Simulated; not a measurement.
# SiC (P6_3mc): V_C (site 1), q = −2, part 2 of 2

Wanted: the geometry of V_C (site 1) at charge −2 in SiC (P6_3mc), and the states that it brings. We take a cell of 108 host atoms with 1 C taken out.

Plane-wave PAW DFT, r2SCAN and HSE06; relaxation and single points of a defect supercell at fixed charge in a uniform background.

So far. Step 2 (Relaxing the atoms, r2SCAN): Among the atoms that came to bonding distance: Si51–Si88 2.45 Å (from 3.08); Si53–Si88 2.47 Å (from 3.08); Si100–Si88 2.47 Å (from 3.08).

In doubt: a hybrid run on one k-point, which bears on gaps, levels and energies.

### Step 3. Relaxation, HSE06

Level of this step: plane-wave PAW DFT, HSE06; relaxation of all atoms of a supercell at fixed charge in a uniform background; PAW set soft_1.

A change of functional changes the forces, most of all where a carrier localises, so the structure is relaxed again under HSE06.

File qm2.hrelax/input.yaml:

```yaml
crystal:
  checkpoint: "../qm2.relax.run"
  host: checkpoint
total_charge: -2
basis:
  ecutwfc: 420
  xc_grid: 2
hamiltonian:
  xc: hse06
  pseudopotentials: { kind: paw, paw: { folder: soft_1 } }
kpoints:
  mp_grid: { grid: [1, 1, 1], shift: [0.25, 0.25, 0.25] }
scf:
  occupations: { method: fixed }
  max_iter: 80
output:
  forces: true
  charged_corrections:
    epsilon: [7.09, 7.09, 7.35]
    static_epsilon: [10.43, 10.43, 10.95]
    defect_position: [0.555556, 0.444444, 0.541529]
relax:
  f_tol: 0.03
  max_steps: 40
  escape_saddle: false
checkpoint:
  write: "../qm2.hrelax.run"
  compress: false
  write_wavefunctions: true
  write_every: 100000
```

Run with:

```console
dft run input.yaml --threads 8 --pin off --max-ram 18841MiB --backend cpu --events-out ev --progress --plain --runs-dir out
```

Numbers of over 12 decimals in the logs are rounded to 6 here.

The log of the run:

```text
[...]
Warning: kpoints.mp_grid.shift: disabling space-group detection — at a shift other than 0 and half a step a hybrid functional's run that is held to the crystal's symmetry can end above its lowest state, and by default nothing tells of it, so the full k-mesh [...]
crystal.checkpoint: the structure is that of <dir>, a `relax` run, at its step 10: its result, under r2scan at a charge of -2 e; 107 atoms read, 0 with a starting moment; this deck's functional is hse06; no density is read with it (checkpoint.read); [...]
exact exchange: scf.exx.singularity resolves to wigner_seitz, which cuts the screened interaction at the faces of the exchange supercell's Wigner-Seitz cell, so that each pair interacts once, at the shortest of its separations (the periodic images that this [...]
[...]
davidson cushion auto → on  (no smearing: the cushion is to keep the highest requested band from converging to the state above it; pin scf.eigensolver.cushion to override)
Crystal: 107 atoms, lattice volume = 1116.095 Å³
Basis set: ecut = 420 eV, 21747 PW (Γ), exchange–correlation on 128×128×216 points (8 copies of the dense FFT grid, shifted against one another)
Bands: 322, of which v1, the nominal top of the filled ones, is band 215 counted from 1 (214 counted from 0)
Symmetry: 1 space group operations
k-points: 1
[...]
SCF iter   1: F=—  HF=-47707.141523 eV  |F-HF|=—  |Δ(HF+E_count)|=         —  Δρ=1.33e-1  dr2=2.44e2  ethr=1.00e-1  ⟨swp⟩=5.0  Hψ=1271  notcnv=0
[...]
SCF iter  15: F=-47633.226306 eV  HF=-47633.226306 eV  |F-HF|=1.67e-8  |Δ(HF+E_count)|=  5.38e-10  Δρ=1.00e-6  dr2=2.51e-8  ethr=6.65e-11  ⟨swp⟩=5.0  Hψ=848  notcnv=0
SCF 1 converged in 15 iterations: F = -47633.226306 eV  dr2 = 2.51e-8
[...]
Exchange kernel: α = 0.2500, screened, ω = 0.2079 Å⁻¹, Wigner–Seitz truncation, v(0) = 889.3180 eV·Å³, q-mesh 1×1×1, nearest image of the exchange supercell L = 9.24 Å, pair-density grid 40×40×72, without the augmentation charges, whose exchange is taken in [...]
Frozen-core exchange: fock
[...]
SCF iter   9: F=-47667.278583 eV  HF=-47667.278586 eV  |F-HF|=2.86e-6  |Δ(HF+E_count)|=   1.18e-5  Δρ=1.90e-5  dr2=9.76e-6  ethr=1.64e-8  ⟨swp⟩=4.0  Hψ=802  notcnv=0
SCF 2 stopped early in 9 iterations: F = -47667.278583 eV  dr2 = 9.76e-6
  Residual-converged pass: ⟨swp⟩=4.0  Hψ=942  notcnv=0  max |occ|·‖R‖ = 3.8e-6 eV (tolerance 6.7e-6 eV)  dr2=9.78e-6  dr2_onsite=2.32e-7  max |Δocc| = 0.0e0
hybrid outer 1: dexx = +1.466e-1 eV, tail = 5.03e-5 eV
SCF iter   1: F=—  HF=-47667.277776 eV  |F-HF|=—  |Δ(HF+E_count)|=         —  Δρ=1.34e-5  dr2=2.30e-6  ethr=5.85e-8  ⟨swp⟩=5.0  Hψ=813  notcnv=0
[...]
SCF iter   4: F=-47667.277776 eV  HF=-47667.277776 eV  |F-HF|=2.32e-9  |Δ(HF+E_count)|=   1.52e-8  Δρ=1.07e-6  dr2=4.47e-8  ethr=2.31e-11  ⟨swp⟩=3.0  Hψ=830  notcnv=0
SCF 3 converged in 4 iterations: F = -47667.277776 eV  dr2 = 4.47e-8
[...]
hybrid outer 2: dexx = +3.859e-7 eV, tail = 9.21e-8 eV, Δε = 6.42e-4 eV (about 3.73e-5 eV left of the loop's levels), ΔF = 1.25e-3 eV/Å (tail 3.54e-4)
relax step   1: F+E_penalty+E_count = -47667.27777643 eV  Δ(F+E_penalty+E_count) = +0.000e0 eV  max|allowed force component| = 1.279e-1 eV/Å  Δτ_max = 0.0000 Å  (28 SCF iters, accepted)
[...]
relax step   2: F+E_penalty+E_count = -47667.27961391 eV  Δ(F+E_penalty+E_count) = -1.837e-3 eV  max|allowed force component| = 9.879e-2 eV/Å  Δτ_max = 0.0048 Å  (11 SCF iters, dr2 threshold 1.02e-6 eV, accepted)
relax step   3: F+E_penalty+E_count = -47667.28083534 eV  Δ(F+E_penalty+E_count) = -1.221e-3 eV  max|allowed force component| = 4.545e-2 eV/Å  Δτ_max = 0.0099 Å  (13 SCF iters, accepted)
relax step   4: F+E_penalty+E_count = -47667.26990647 eV  Δ(F+E_penalty+E_count) = +1.093e-2 eV  max|allowed force component| = 2.535e-1 eV/Å  Δτ_max = 0.0311 Å  (14 SCF iters, rejected (line search))
[...]
relax step   5: F+E_penalty+E_count = -47667.28122568 eV  Δ(F+E_penalty+E_count) = -3.903e-4 eV  max|allowed force component| = 7.543e-3 eV/Å  Δτ_max = 0.0104 Å  (13 SCF iters, accepted)
hybrid SCF converged: 2 outer / 13 inner (+0 warm-up), last move |dexx| = 3.67e-9 eV, tail = 1.46e-8 eV
Stability not checked: this state was not tested for a lower state beside it, because the functional holds exact exchange (a hybrid, or Hartree-Fock), whose exchange loop this test does not read (fock_operator; see scf.lower_state_search)
Free energy (F): -47667.281226 eV
[...]
Internal energy: -47667.281226 eV  (E = F + TS)
E sigma→0 (E₀):  -47667.281226 eV
Fermi energy:    10.456007 eV
[...]
--- Forces (eV/Å), atoms counted from 1 ---
  atom   1  Si    -0.00022984    -0.00155557     0.00046083
  atom   2  Si     0.00102154     0.00007018     0.00010087
  [... 20 atoms left out ...]
  atom  23  C     -0.00097932    -0.00175903    -0.00248631
  [... 23 atoms left out ...]
  atom  47  C      0.00119219     0.00067691    -0.00426061
  [... 3 atoms left out ...]
  atom  51  Si     0.00152647    -0.00115184     0.00228778
  [... 1 atom left out ...]
  atom  53  Si    -0.00189451     0.00314627    -0.00247592
  [... 3 atoms left out ...]
  atom  57  C      0.00256318    -0.00164361     0.00094848
  [... 12 atoms left out ...]
  atom  70  C      0.00095820     0.00135515    -0.00267078
  [... 17 atoms left out ...]
  atom  88  Si    -0.00515248     0.00275029     0.00224019
  [... 2 atoms left out ...]
  atom  91  C      0.00754138    -0.00436515    -0.00136007
  [... 2 atoms left out ...]
  atom  94  C      0.00052159    -0.00161042    -0.00409871
  [... 5 atoms left out ...]
  atom 100  Si    -0.00373711    -0.00009124    -0.00247408
  [... 7 atoms left out ...]
  max |Σ_I F_I| component: 1.47e-4 eV/Å
[...]
--- Band table (eV) ---
[...]
guard bands above this table: 30 of the run's 322 bands. The solve was not asked for them (output.publish_guard_bands: true or output.eigenvalues: true publishes all)
--- Relaxed structure (5 steps of the walk, 4 accepted, 0 SCFs on fresh bases) ---
  F+E_penalty+E_count = -47667.28122568 eV   max|allowed force component| = 7.543e-3 eV/Å
  atoms:
    - { symbol: Si, position: [0.112488, 0.219986, 0.832166] }
    - { symbol: Si, position: [0.219273, 0.111650, 0.332682] }
    [... 20 atoms left out ...]
    - { symbol: C, position: [0.225340, 0.441262, 0.539978] }
    [... 23 atoms left out ...]
    - { symbol: C, position: [0.551774, 0.115332, 0.542994] }
    [... 3 atoms left out ...]
    - { symbol: Si, position: [0.566323, 0.432593, 0.663398] }
    [... 1 atom left out ...]
    - { symbol: Si, position: [0.341883, 0.325720, 0.496121] }
    [... 3 atoms left out ...]
    - { symbol: C, position: [0.449943, 0.549006, 0.704823] }
    [... 12 atoms left out ...]
    - { symbol: C, position: [0.557921, 0.773857, 0.539995] }
    [... 17 atoms left out ...]
    - { symbol: Si, position: [0.628890, 0.370297, 0.514605] }
    [... 2 atoms left out ...]
    - { symbol: C, position: [0.659596, 0.339702, 0.377446] }
    [... 2 atoms left out ...]
    - { symbol: C, position: [0.883930, 0.447505, 0.542965] }
    [... 5 atoms left out ...]
    - { symbol: Si, position: [0.673561, 0.657443, 0.496010] }
    [... 7 atoms left out ...]
```

Wall time 14 min (8 threads of Arm Neoverse V2, shared host); peak memory 3.4 GiB; 1.8 h of CPU time.

The steps of the relaxation:

```
step  energy less that of the first step (eV)  largest force component (eV/Å)
   1                                   0.0000                          0.1279
   2                                  -0.0018                          0.0988
   3                                  -0.0031                          0.0455
   4                                   0.0079                          0.2535
   5                                  -0.0034                          0.0075
```

Relaxation step 4 was tried and not accepted.

The atoms that moved most (Å):

```
atom      dx      dy      dz  length
Si88   0.021  -0.012  -0.005   0.025
 C91  -0.001   0.000   0.009   0.009
 C94  -0.006  -0.004  -0.003   0.008
 C47   0.001   0.006  -0.003   0.007
Si51   0.006  -0.003  -0.002   0.007
```

The largest force component ends at 0.0075 eV/Å, within the tolerance of 0.03 eV/Å. The energy fell by 0.00 eV.

The atoms nearest to the centre after the run:

```
 atom  distance (Å)
 Si88         1.248
Si100         1.840
 Si53         1.845
 Si51         1.850
  C57         2.985
  C91         2.989
  C94         3.019
  C47         3.022
  C70         3.032
  C23         3.035
```

### Step 4. Levels and charges at this geometry

This run also reports how far each state near the gap is spread.

File qm2.hybq/input.yaml:

```yaml
crystal:
  checkpoint: "../qm2.hrelax.run"
  host: checkpoint
total_charge: -2
basis:
  ecutwfc: 420
  xc_grid: 2
hamiltonian:
  xc: hse06
  pseudopotentials: { kind: paw, paw: { folder: soft_1 } }
kpoints:
  mp_grid: { grid: [1, 1, 1], shift: [0.25, 0.25, 0.25] }
scf:
  occupations: { method: fixed }
  max_iter: 80
output:
  forces: true
  charged_corrections:
    epsilon: [7.09, 7.09, 7.35]
    static_epsilon: [10.43, 10.43, 10.95]
    defect_position: [0.555556, 0.444444, 0.541529]
  eigenvalues: true
  eigenstates: { localisation: true }
  populations: true
checkpoint:
  read: "../qm2.hrelax.run"
  write: "../qm2.hybq.run"
  compress: false
  write_wavefunctions: false
  write_every: 100000
```

The log of the run:

```text
[...]
Crystal: 107 atoms, lattice volume = 1116.095 Å³
Basis set: ecut = 420 eV, 21747 PW (Γ), exchange–correlation on 128×128×216 points (8 copies of the dense FFT grid, shifted against one another)
Bands: 322, of which v1, the nominal top of the filled ones, is band 215 counted from 1 (214 counted from 0)
Symmetry: 1 space group operations
k-points: 1
[...]
Stability of the state it starts from, as read at its close in the unpolarized treatment: not read, because the functional holds exact exchange (a hybrid, or Hartree-Fock), whose exchange loop this test does not read (fock_operator)
[...]
Frozen-core exchange: fock
[...]
SCF iter   2: F=-47667.281226 eV  HF=-47667.281226 eV  |F-HF|=1.55e-8  |Δ(HF+E_count)|=  4.44e-10  Δρ=4.51e-7  dr2=1.63e-8  ethr=2.23e-12  ⟨swp⟩=5.0  Hψ=981  notcnv=0
SCF 1 converged in 2 iterations: F = -47667.281226 eV  dr2 = 1.63e-8
[...]
atom  91  C      0.00752061    -0.00435730    -0.00140488
  [... 2 atoms left out ...]
  atom  94  C      0.00059350    -0.00155662    -0.00408677
[...]
atom 100  Si    -0.00372935    -0.00008918    -0.00249576
[...]
max |Σ_I F_I| component: 2.15e-5 eV/Å
[...]
F Makov-Payne    = n/a  (the rows are of the electrons' constant alone; dft place-levels tells what screens the charge)
[...]
--- Band table (eV) ---
[...]
--- Löwdin populations: 107 sites ---
  site symbol       q [e]
     0     Si      2.9724
     1     Si      2.9672
[...]
22      C      4.9185
[...]
46      C      4.9573
[...]
50     Si      3.3964
  [... 1 atom left out ...]
    52     Si      3.4058
[...]
56      C      4.9180
[...]
69      C      4.9184
[...]
87     Si      3.4695
  [... 2 atoms left out ...]
    90      C      4.9593
  [... 2 atoms left out ...]
    93      C      4.9569
  [... 5 atoms left out ...]
    99     Si      3.4063
  [... 7 atoms left out ...]
  spilling = 0.010314 (of n_electrons = 430.000000)
[key lines of the parts left out:]
Free energy (F): -47667.281226 eV
Fermi energy:    10.455996 eV
```

It took 2 min on 8 threads; peak memory 3.7 GiB.

Reading the cycles: dr2 is the Hartree energy of the density residual (eV), the measure of convergence; HF is the Harris–Foulkes estimate of the energy, which meets the free energy F at convergence.

From eigenstates.tsv, first k-point; energies on the run's zero. The participation number counts the atoms that a state is spread over, of 107; bands count from 0.

```
spin  band  energy (eV)  occupation  participation  largest share on  share
both   209        8.217        2.00           68.5                C9   0.03
both   210        8.331        2.00           63.9               C94   0.04
both   211        8.384        2.00           61.5               C91   0.04
both   212        8.498        2.00           72.1               C47   0.03
both   213       10.289        2.00           10.9              Si53   0.18
both   214       10.456        2.00           12.7              Si51   0.19
both   215       12.116        0.00           85.1               Si4   0.02
both   216       12.170        0.00           72.5              Si63   0.02
both   217       12.412        0.00           66.4              Si88   0.04
both   218       12.628        0.00           72.8              Si98   0.03
both   219       12.777        0.00           79.5              Si51   0.04
```

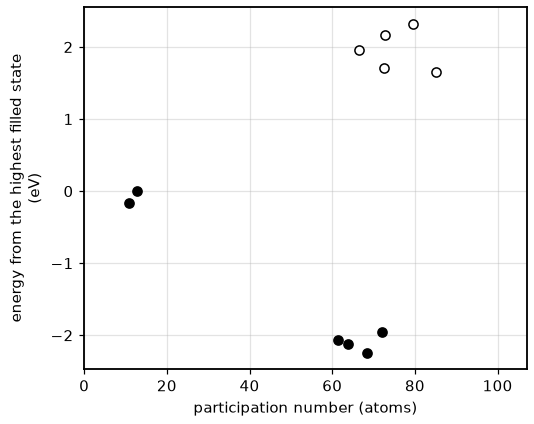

States next to the filling edge at the first k-point: energy against spread. Filled marks are occupied, open marks empty.

Under HSE06 at one point at (¼, ¼, ¼), the highest filled state is spread over 13 of 107 atoms, and the lowest empty one, 1.66 eV above it, is spread over 85 of 107 atoms.

Löwdin populations of the atoms near the centre, and their excess over far atoms of the same element, which can also hold differences between inequivalent host sites (the log counts sites from 0):

```
 atom  distance from the centre (Å)  electrons  excess
 Si88                          1.25      3.469   0.488
Si100                          1.84      3.406   0.425
 Si53                          1.84      3.406   0.425
 Si51                          1.85      3.396   0.415
  C57                          2.99      4.918  -0.045
  C91                          2.99      4.959  -0.004
  C94                          3.02      4.957  -0.006
  C47                          3.02      4.957  -0.006
```

### Step 5. Outcome

- charge: −2
- total moment: none, the run has no spin polarisation
- energy gained in the first finished relaxation of this state as set up: 4.94 eV, from the randomly displaced start
- largest displacement from the ideal sites (HSE06): 0.64 Å, counted against the far atoms
- atoms nearest to the centre (HSE06): Si 1.25, Si 1.84, Si 1.84, Si 1.85, C 2.99, C 2.99, C 3.02, C 3.02, C 3.03, C 3.04 Å
- highest filled state at the first k-point: spread over 13 of 107 atoms
- lowest empty state at the first k-point: 1.66 eV above it, spread over 85 of 107 atoms

**Reading.** At charge −2 the cell relaxes by 4.94 eV from its start (a figure that depends in part on that start) in its first finished relaxation; after the last one (HSE06) atoms stand up to 0.64 Å from the ideal sites; at the first k-point the highest filled state is spread over 13 of 107 atoms and the lowest empty one lies 1.66 eV above it. The energy fell by 4.940 eV from the randomly displaced start; against the sites as typed, Si88 ends farthest off, by 0.66 Å, once the mean shift is taken out. Under HSE06, first to last step the energy falls by 0.003 eV; the largest move, 0.025 Å, is that of Si88. Limits: one k-point off the zone centre stands for the whole zone.

[Logs are printed without paths, hosts, clocks, repeated set-up lines and the standing remarks that a program may print on its own settings, such as how far it seeks lower states.]

[Hosts, paths, dates, database ids (printed as entryN), source tags and the programs' standing remarks are cut or masked in the printed files.]

[A defect's name tells the site on which it was built; relaxed atoms can leave that site.]

[For some hosts the program warned that the k-mesh of the response run may be too coarse for force constants and the static dielectric constant; such warnings are not shown here.]
